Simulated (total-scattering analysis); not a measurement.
# The surroundings of an atom in liquid Ni

600 atoms of liquid Ni at 2120 K were simulated by classical molecular dynamics, EAM universal-3 functions (Foiles, Baskes and Daw, Phys. Rev. B 33, 7983 (1986)). The density is 8.15 g/cm³, the mean pressure 10.0 GPa. All curves are averages over 8.0 ps. How it was made: 600 atoms placed at random at 7.86 g/cm³, melted at 2330 K for 8 ps, cooled at 100 K/ps.

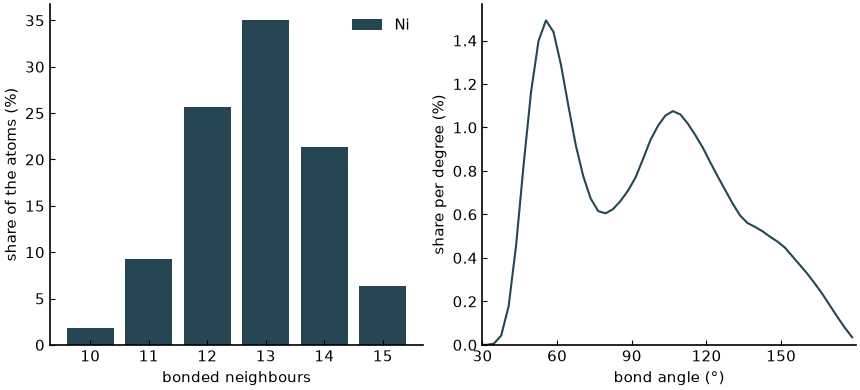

Two atoms count as bonded up to 3.36 Å for Ni–Ni, the first minimum of their pair function. 35 % of the Ni atoms have 13 neighbours (12.85 on average). The angles between two bonds at an atom cluster around 56° and 107°. An angle near 60° belongs to three atoms that are all neighbours of one another, as in dense packings.

Measured cost: 7.2 s on 1 thread of Arm Neoverse V2, shared host (LAMMPS, dynamics of 12657 steps in all, Ni, 600 atoms).
